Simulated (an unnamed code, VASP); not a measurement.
# Cross-check of Ta3N5 between VASP and the unnamed code, part 2 of 2

One calculation is typed for both programs; each brings its own data sets and cutoff. How far apart do they land?

VASP 6.6.1 and the unnamed code.

So far. Step 2 (unnamed code: single point, HSE06): The run ends at a pressure of -0.51 GPa, with forces up to 0.41 eV/Å.

## 3. VASP: single point, HSE06

Level of this step: HSE06; plane waves and PAW (Ta_sv_GW, N_GW) (VASP).

The same cell, functional, mesh and smearing now go to VASP, with its own data sets and cutoff.

Lines of VASP's logs that name or quote its potential files are left out.

File INCAR:

```
SYSTEM = Ta3N5
PREC = Accurate
ENCUT = 450
EDIFF = 1E-08
NELM = 100
ISMEAR = 0
SIGMA = 0.01
LREAL = .FALSE.
ALGO = Normal
LHFCALC = .TRUE.
AEXX = 0.25
GGA = PE
HFSCREEN = 0.2
LASPH = .TRUE.
NBANDS = 80
PRECFOCK = Fast
LORBIT = 11
LWAVE = .TRUE.
LCHARG = .FALSE.
KPAR = 2
```

File POSCAR:

```
Ta3N5
1.0
    1.9431000000     -5.1059000000      0.0000000000
    1.9431000000      5.1059000000      0.0000000000
    0.0000000000      0.0000000000     10.2624000000
Ta N
6 10
Direct
    0.8029000000      0.1971000000      0.2500000000
    0.1971000000      0.8029000000      0.7500000000
    0.8654500000      0.1345500000      0.5590600000
    0.1345500000      0.8654500000      0.0590600000
    0.1345500000      0.8654500000      0.4409400000
    0.8654500000      0.1345500000      0.9409400000
    0.2367800000      0.7632200000      0.2500000000
    0.7632200000      0.2367800000      0.7500000000
    0.9529900000      0.0470100000      0.1194900000
    0.0470100000      0.9529900000      0.6194900000
    0.0470100000      0.9529900000      0.8805100000
    0.9529900000      0.0470100000      0.3805100000
    0.6913800000      0.3086200000      0.0737800000
    0.3086200000      0.6913800000      0.5737800000
    0.3086200000      0.6913800000      0.9262200000
    0.6913800000      0.3086200000      0.4262200000
```

File KPOINTS:

```
Automatic mesh
0
Gamma
4 4 1
0 0 0
```

PAW data sets: Ta_sv_GW and N_GW (PBE family, release 64).

Started as:

```console
$ mpirun -np 16 vasp_std
```

Numbers of over 12 decimals in the logs are rounded to 6 here.

What it wrote:

```text
[banner, memory and clock lines left out]
running   16 mpi-ranks, on    1 nodes
 distrk:  each k-point on    8 cores,    2 groups
 distr:  one band on    1 cores,    8 groups

 POSCAR found type information on POSCAR TaN
 POSCAR found :  2 types and      16 ions
|                                                                             |
|           W    W    AA    RRRRR   N    N  II  N    N   GGGG   !!!           |
|           W    W   A  A   R    R  NN   N  II  NN   N  G    G  !!!           |
|           W    W  A    A  R    R  N N  N  II  N N  N  G       !!!           |
|           W WW W  AAAAAA  RRRRR   N  N N  II  N  N N  G  GGG   !            |
|           WW  WW  A    A  R   R   N   NN  II  N   NN  G    G                |
|           W    W  A    A  R    R  N    N  II  N    N   GGGG   !!!           |
|                                                                             |
|     For optimal performance we recommend to set                             |
|       NCORE = 2 up to number-of-cores-per-socket                            |
|     NCORE specifies how many cores store one orbital (NPAR=cpu/NCORE).      |
|     This setting can greatly improve the performance of VASP for DFT.       |
|     The default, NCORE=1 might be grossly inefficient on modern             |
|     multi-core architectures or massively parallel machines. Do your        |
|     Unfortunately you need to use the default for GW and RPA                |
|     calculations (for HF NCORE is supported but not extensively tested      |
|     yet).                                                                   |
|                                                                             |

 LDA part: xc-table for (Slater+PW92), standard interpolation
 found WAVECAR, reading the header
 POSCAR, INCAR and KPOINTS ok, starting setup
 FFT: planning ... GRIDC
 FFT: planning ... GRID_SOFT
 FFT: planning ... GRID
 reading WAVECAR
 the WAVECAR file was read successfully
 initial charge from wavefunction
 entering main loop
       N       E                     dE             d eps       ncg     rms          rms(c)
DAV:   1    -0.216466216796E+03   -0.21647E+03   -0.90402E+00  1384   0.166E+01    0.903E+01
DAV:   2    -0.216398026648E+03    0.68190E-01   -0.52830E-01  1480   0.389E+00    0.830E+01
DAV:   3    -0.216367792998E+03    0.30234E-01   -0.29613E-01  1320   0.189E+00    0.671E+01
DAV:   4    -0.216370634583E+03   -0.28416E-02   -0.26608E-02  1488   0.683E-01    0.468E+01
DAV:   5    -0.216366924918E+03    0.37097E-02   -0.11451E-02  1552   0.625E-01    0.300E+01
DAV:   6    -0.216367106510E+03   -0.18159E-03   -0.23054E-03  1608   0.262E-01    0.208E+01
DAV:   7    -0.216367038075E+03    0.68435E-04   -0.31036E-04  1520   0.876E-02    0.146E+01
DAV:   8    -0.216367082065E+03   -0.43990E-04   -0.14447E-04  1464   0.514E-02    0.971E+00
DAV:   9    -0.216367118133E+03   -0.36068E-04   -0.41042E-05  1632   0.402E-02    0.669E+00
DAV:  10    -0.216367139481E+03   -0.21348E-04   -0.13795E-05  1672   0.229E-02    0.440E+00
DAV:  11    -0.216367153793E+03   -0.14312E-04   -0.39640E-06  1600   0.117E-02    0.295E+00
DAV:  12    -0.216367162697E+03   -0.89035E-05   -0.19484E-06  1616   0.701E-03    0.202E+00
DAV:  13    -0.216367167998E+03   -0.53013E-05   -0.78874E-07  1584   0.441E-03    0.137E+00
DAV:  14    -0.216367171043E+03   -0.30444E-05   -0.18383E-07  1592   0.239E-03    0.871E-01
[...]
DAV:  22    -0.216367176488E+03   -0.90497E-07   -0.21076E-09   720   0.331E-04    0.328E-02
DAV:  23    -0.216367176546E+03   -0.58028E-07   -0.13613E-09   712   0.221E-04    0.225E-02
DAV:  24    -0.216367176586E+03   -0.39861E-07   -0.92636E-10   704   0.202E-04    0.151E-02
DAV:  25    -0.216367176612E+03   -0.26712E-07   -0.71359E-10   720   0.158E-04    0.110E-02
DAV:  26    -0.216367176632E+03   -0.19892E-07   -0.51730E-10   720   0.145E-04    0.797E-03
DAV:  27    -0.216367176646E+03   -0.14086E-07   -0.36602E-10   704   0.116E-04    0.626E-03
DAV:  28    -0.216367176657E+03   -0.10641E-07   -0.32109E-10   704   0.104E-04    0.483E-03
DAV:  29    -0.216367176665E+03   -0.83728E-08   -0.17888E-10   712   0.837E-05
   1 F= -.21636718E+03 E0= -.21636718E+03  d E =0.000000E+00
 writing wavefunctions
```

From OUTCAR (step 3):

```text
ion  position               nearest neighbor table
   1  0.803  0.197  0.250-   9 2.04  12 2.04   7 2.06   7 2.06  16 2.14  13 2.14   6 3.24   3 3.24
                             4 3.25   4 3.25   5 3.25   5 3.25
   2  0.197  0.803  0.750-  10 2.04  11 2.04   8 2.06   8 2.06  15 2.14  14 2.14   5 3.24   4 3.24
                             3 3.25   3 3.25   6 3.25   6 3.25
   3  0.865  0.135  0.559-  10 1.96  14 2.03  14 2.03  12 2.04   8 2.22  16 2.24   5 3.00   1 3.24
                             2 3.25   2 3.25   5 3.29   5 3.29
   4  0.135  0.865  0.059-   9 1.96  13 2.03  13 2.03  11 2.04   7 2.22  15 2.24   6 3.00   2 3.24
                             1 3.25   1 3.25   6 3.29   6 3.29
   5  0.135  0.865  0.441-  12 1.96  16 2.03  16 2.03  10 2.04   7 2.22  14 2.24   3 3.00   2 3.24
                             1 3.25   1 3.25   3 3.29   3 3.29
   6  0.865  0.135  0.941-  11 1.96  15 2.03  15 2.03   9 2.04   8 2.22  13 2.24   4 3.00   1 3.24
                             2 3.25   2 3.25   4 3.29   4 3.29
   7  0.237  0.763  0.250-   1 2.06   1 2.06   5 2.22   4 2.22
   8  0.763  0.237  0.750-   2 2.06   2 2.06   6 2.22   3 2.22
   9  0.953  0.047  0.119-   4 1.96   1 2.04   6 2.04
  10  0.047  0.953  0.619-   3 1.96   2 2.04   5 2.04
  11  0.047  0.953  0.881-   6 1.96   2 2.04   4 2.04
  12  0.953  0.047  0.381-   5 1.96   1 2.04   3 2.04
  13  0.691  0.309  0.074-   4 2.03   4 2.03   1 2.14   6 2.24
  14  0.309  0.691  0.574-   3 2.03   3 2.03   2 2.14   5 2.24
  15  0.309  0.691  0.926-   6 2.03   6 2.03   2 2.14   4 2.24
  16  0.691  0.309  0.426-   5 2.03   5 2.03   1 2.14   3 2.24

  LATTYP: Found a base centered orthorhombic cell.
 ALAT       =     3.8862000000
 B/A-ratio  =     2.6277083012
 C/A-ratio  =     2.6407287324

 Subroutine GETGRP returns: Found  8 space group operations
 (whereof  4 operations were pure point group operations)

The static configuration has the point symmetry C_2h.
 The point group associated with its full space group is D_2h.

 Found      7 irreducible k-points:

   k-points           NKPTS =      7   k-points in BZ     NKDIM =     16   number of bands    NBANDS=     80

   dimension x,y,z NGX =    40 NGY =   40 NGZ =   72
   dimension x,y,z NGXF=    80 NGYF=   80 NGZF=  144

   ENCUT  =  450.0 eV  33.07 Ry    5.75 a.u.   9.45  9.45 17.75*2*pi/ulx,y,z

   NELECT =     128.0000    total number of electrons

 k-points in reciprocal lattice and weights: Automatic mesh
   0.00000000  0.00000000  0.00000000       0.062
   0.25000000 -0.00000000  0.00000000       0.250
   0.50000000 -0.00000000  0.00000000       0.125
   0.25000000  0.25000000  0.00000000       0.125
   0.50000000  0.25000000  0.00000000       0.250
  -0.25000000  0.25000000  0.00000000       0.125
   0.50000000  0.50000000  0.00000000       0.062

  exchange ACFDT corr.  =         0.00000000  see jH, gK, PRB 81, 115126

 average (electrostatic) potential at core
       1 -80.9996       2 -80.9996       3 -80.8192       4 -80.8192       5 -80.8192
       6 -80.8192       7 -54.8846       8 -54.8846       9 -54.5767      10 -54.5767
      11 -54.5767      12 -54.5767      13 -54.7982      14 -54.7982      15 -54.7982
      16 -54.7982

 E-fermi :   6.1334

 k-point     1 :       0.0000    0.0000    0.0000
  band No.  band energies     occupation
    ...
     60       4.8791      2.00000
     61       5.0102      2.00000
     62       5.3146      2.00000
     63       5.5296      2.00000
     64       5.8952      2.00000
     65       8.3840      0.00000
     66       8.6773      0.00000
     67       9.1127      0.00000
     68       9.5060      0.00000
     69       9.8413      0.00000
    ...

 k-point     2 :       0.2500   -0.0000    0.0000
  band No.  band energies     occupation
    ...
     60       4.8535      2.00000
     61       4.9025      2.00000
     62       5.1187      2.00000
     63       5.2323      2.00000
     64       5.7740      2.00000
     65       8.9173      0.00000
     66       9.5407      0.00000
     67       9.6931      0.00000
     68       9.9177      0.00000
     69       9.9403      0.00000
    ...

 k-point     3 :       0.5000   -0.0000    0.0000
  band No.  band energies     occupation
    ...
     60       4.3333      2.00000
     61       4.7461      2.00000
     62       4.8223      2.00000
     63       5.2745      2.00000
     64       5.4774      2.00000
     65       8.6999      0.00000
     66       8.7452      0.00000
     67       9.6535      0.00000
     68       9.9889      0.00000
     69      10.0433      0.00000
    ...

  energy-cutoff  :      450.00
  volume of cell :      203.63
      direct lattice vectors                 reciprocal lattice vectors
     1.943100000 -5.105900000  0.000000000     0.257320776 -0.097925929  0.000000000
     1.943100000  5.105900000  0.000000000     0.257320776  0.097925929  0.000000000
     0.000000000  0.000000000 10.262400000     0.000000000  0.000000000  0.097443093

 POSITION                                       TOTAL-FORCE (eV/Angst)
 -----------------------------------------------------------------------------------
      1.94310     -3.09315      2.56560         0.000000     -0.109242      0.000000
      1.94310      3.09315      7.69680         0.000000      0.109242     -0.000000
      1.94310     -3.73190      5.73730         0.000000     -0.400734      0.162391
      1.94310      3.73190      0.60610         0.000000      0.400734      0.162391
      1.94310      3.73190      4.52510         0.000000      0.400734     -0.162391
      1.94310     -3.73190      9.65630         0.000000     -0.400734     -0.162391
      1.94310      2.68795      2.56560         0.000000     -0.086252     -0.000000
      1.94310     -2.68795      7.69680         0.000000      0.086252      0.000000
      1.94310     -4.62584      1.22625         0.000000     -0.088242     -0.334640
      1.94310      4.62584      6.35745         0.000000      0.088242     -0.334640
      1.94310      4.62584      9.03615         0.000000      0.088242      0.334640
      1.94310     -4.62584      3.90495         0.000000     -0.088242      0.334640
      1.94310     -1.95433      0.75716         0.000000     -0.201331      0.012521
      1.94310      1.95433      5.88836         0.000000      0.201331      0.012521
      1.94310      1.95433      9.50524         0.000000      0.201331     -0.012521
      1.94310     -1.95433      4.37404         0.000000     -0.201331     -0.012521
 -----------------------------------------------------------------------------------
    total drift:                               -0.000000     -0.000000     -0.000000

  FREE ENERGIE OF THE ION-ELECTRON SYSTEM (eV)
  ---------------------------------------------------
  free  energy   TOTEN  =      -216.3671766653 eV

  energy  without entropy=     -216.3671766653  energy(sigma->0) =     -216.36717667

 total charge
# of ion       s       p       d       f       tot
--------------------------------------------------
    1        5.804   6.105   2.042   0.188  14.138
    2        5.804   6.105   2.042   0.188  14.138
    3        5.870   6.106   2.083   0.190  14.250
    4        5.870   6.106   2.083   0.190  14.250
    5        5.870   6.106   2.083   0.190  14.250
    6        5.870   6.106   2.083   0.190  14.250
    7        1.217   2.495   0.000   0.000   3.712
    8        1.217   2.495   0.000   0.000   3.712
    9        1.237   2.492   0.000   0.000   3.729
   10        1.237   2.492   0.000   0.000   3.729
   11        1.237   2.492   0.000   0.000   3.729
   12        1.237   2.492   0.000   0.000   3.729
   13        1.223   2.521   0.000   0.000   3.744
   14        1.223   2.521   0.000   0.000   3.744
   15        1.223   2.521   0.000   0.000   3.744
   16        1.223   2.521   0.000   0.000   3.744
--------------------------------------------------
tot         47.360  61.677  12.416   1.137 122.590

[... 3 further parts left out ...]
```

## 4. Differences

Known differences besides the PAW data sets themselves: exact exchange at q = 0 is treated differently, which shows on coarse meshes; VASP keeps PBE cores, the unnamed code makes them for the functional; the cutoff is 420 eV in the unnamed code and 450 eV in VASP; VASP takes a coarser grid for exact exchange (PRECFOCK = Fast). Total energies have different zeros and are not compared.

Compared:

```tsv
quantity	unnamed code	VASP	difference
gap on the k mesh (eV)	2.260	2.238	+0.023
```

Forces on 10 of the 16 atoms, picked by the larger force of the two programs (eV/Å; atoms numbered as in POSCAR):

```tsv
atom	unnamed code x, y, z	VASP x, y, z
Ta3	0.000, -0.378, 0.167	0.000, -0.401, 0.162
Ta4	0.000, 0.378, 0.167	0.000, 0.401, 0.162
Ta5	0.000, 0.378, -0.167	0.000, 0.401, -0.162
Ta6	0.000, -0.378, -0.167	0.000, -0.401, -0.162
N9	0.000, -0.106, -0.358	0.000, -0.088, -0.335
N10	0.000, 0.106, -0.358	0.000, 0.088, -0.335
N11	0.000, 0.106, 0.358	0.000, 0.088, 0.335
N12	0.000, -0.106, 0.358	0.000, -0.088, 0.335
N13	0.000, -0.164, -0.008	0.000, -0.201, 0.013
N14	0.000, 0.164, -0.008	0.000, 0.201, 0.013
```

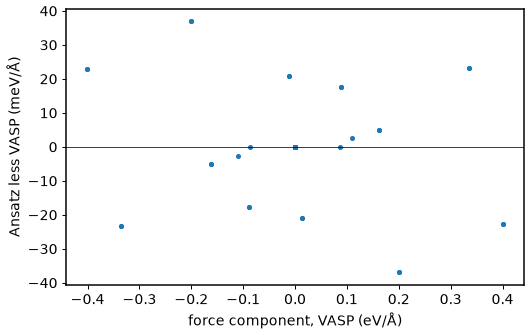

Difference of the force components against their size.

The forces differ by 16 meV/Å r.m.s., which is 9.5 % of the r.m.s. force of 0.17 eV/Å (both taken over all components).

## 5. Further runs

The difference is large enough to ask for its cause, so further runs change the set-up of one program at a time, as the table lists.

```tsv
run	r.m.s. force difference (meV/Å)
as above	16
cores kept as stored, as VASP does	21
```

The further unnamed-code run took 50 s on 4 threads of Arm Neoverse V2, shared host.

## 6. Summary of results

```
r.m.s. force difference (single point, HSE06) : 16 meV/Å
```

**Reading.** The r.m.s. force difference is 16 meV/Å (single point, HSE06), beyond the 12 meV/Å picked in this series as the mark of a large difference. For single point, HSE06: no further run halves the r.m.s. force difference; only the unnamed code's side was varied. 2 further runs on this material are not shown. How closely two codes agree says nothing of how well the functional describes the real material.

[Lines on the potential files, build, host, timing and source positions are cut from VASP's logs without a mark.]

[Logs are printed without paths, hosts, clocks, repeated set-up lines and the standing remarks that a program may print on its own settings, such as how far it seeks lower states.]

[Hosts, paths, dates, database ids (printed as entryN), source tags and the programs' standing remarks are cut or masked in the printed files.]
